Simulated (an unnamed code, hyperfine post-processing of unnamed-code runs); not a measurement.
# LiMnF4: isotropic lines and sites in a paramagnetic 7Li spectrum

Calculated values: DFT, PBEsol+U, plane-wave PAW, default files (PAW set soft_2), collinear spin, scalar-relativistic (unnamed code), contact and point-dipole shifts scaled to 320 K with Θ = 0 K (a pure Curie law); spin-only moments, above the ordering temperature.

```
Mn F Li
1.0
    -3.17799    3.32587    3.20989
     3.17799   -3.32587    3.20989
     3.17799    3.32587   -3.20989
Mn F Li
2 8 2
Direct
  0.00000 0.50000 0.00000
  0.00000 0.00000 0.50000
  0.19221 0.75024 0.44197
  0.80827 0.75024 0.05803
  0.71569 0.71535 0.49966
  0.28431 0.28465 0.50034
  0.71569 0.21602 0.00034
  0.28431 0.78398 0.99966
  0.80779 0.24976 0.55803
  0.19173 0.24976 0.94197
  0.50095 0.25095 0.25000
  0.49905 0.74905 0.75000
```

7Li MAS at 7.05 T (116.7 MHz), 20 kHz, 320 K; contact and dipolar shift alone, no orbital or quadrupolar part; lines under 1.5 % of the strongest are left out. NMR lines, with heights relative to the strongest:

| position (ppm) | intensity |
| --- | --- |
| -656.8 | 3.4 |
| -485.3 | 12 |
| -313.9 | 27 |
| -142.5 | 49 |
| 28.9 | 25 |
| 200.4 | 51 |
| 371.8 | 100 |
| 543.2 | 58 |
| 714.7 | 14 |
| 886.1 | 3.1 |

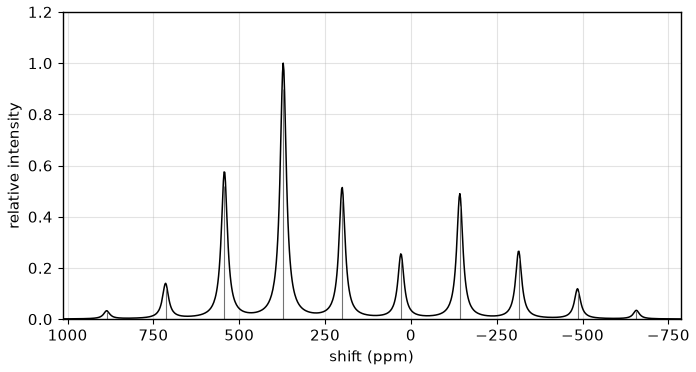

The NMR spectrum, broadened with Lorentzians of width 21 ppm; bars mark the lines.

**Question.** Which lines are isotropic ones rather than spinning sidebands, and which Li atoms give them?

Sidebands are spaced by 171 ppm (the spinning rate over the resonance of 116.7 MHz). An isotropic line need not be the tallest: it is the area-weighted centre of its own family of sidebands, and the one that stays put when the rate is changed. Isotropic shifts: 200 ppm for atom 11 and the 1 atom equivalent to it (8 Mn through links of 129 to 131° (8)), reduced anisotropy -729 ppm.

Run time: 12 s on 4 threads of Arm Neoverse V2, shared host (unnamed code, SCF and fields at the nuclei, PBEsol+U, spin-polarised, LiMnF4, 12 atoms, k-mesh 5×5×5, cutoff 420 eV).

[Logs are printed without paths, hosts, clocks, repeated set-up lines and the standing remarks that a program may print on its own settings, such as how far it seeks lower states.]

[Hosts, paths, dates, database ids (printed as entryN), source tags and the programs' standing remarks are cut or masked in the printed files.]
